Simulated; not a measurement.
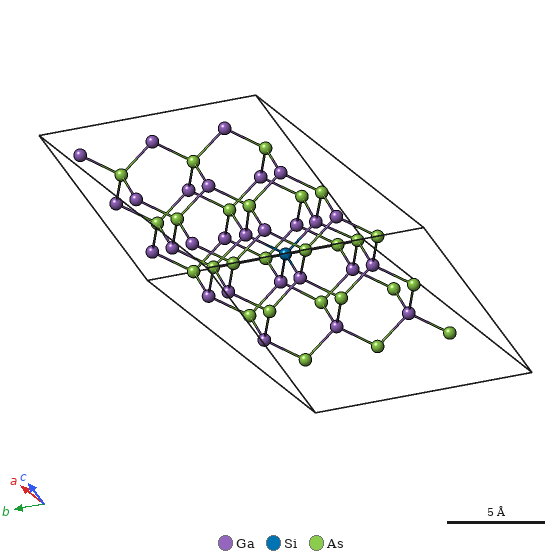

The structure above is drawn in ball-and-stick style and viewed from a general direction. The frame is the supercell; atoms at its boundary are shown with their periodic copies. The host is GaAs, in a cell of 54 sites, and the cell is neutral.

> Where does the cell differ from the host, and how?

Silicon on an arsenic site (a substitutional impurity). It is bonded to four Ga in a tetrahedral arrangement at about 2.4 Å.

Setup: unnamed code, DFT LDA, scalar-relativistic, plane waves, PAW; a plane-wave cutoff of 420 eV, the zone sampled with 2×2×2 points, Gaussian smearing of 0.02 eV, collinear spins.

> Is the defect magnetic?

No net moment in this solution; with an odd number of electrons that comes from partly filled bands.

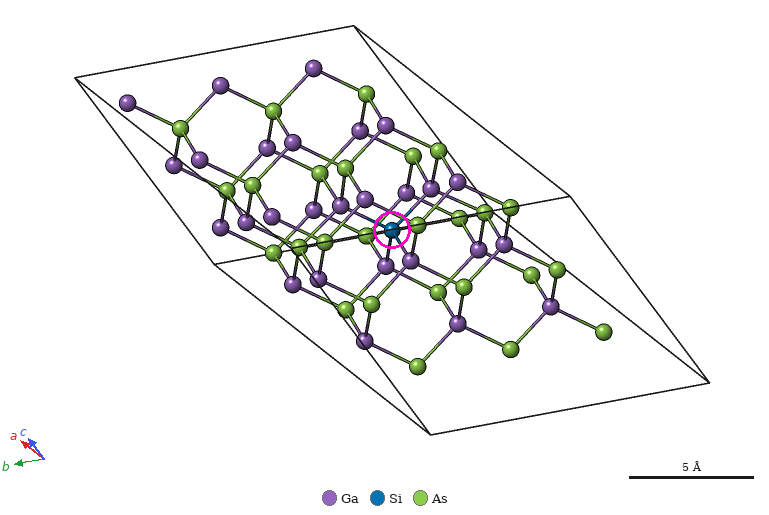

The same cell with a ring at the defect's site.

The atoms were relaxed in the host's cell with DFT LDA, scalar-relativistic, plane waves, PAW.

Cost: the LDA relaxation behind this (54 atoms in its input) took 20 min on 8 threads of Intel Xeon at 2.5 GHz (Skylake/Cascade Lake), with a peak memory of 15 GiB. The machine was shared with other jobs. The program was a development build.
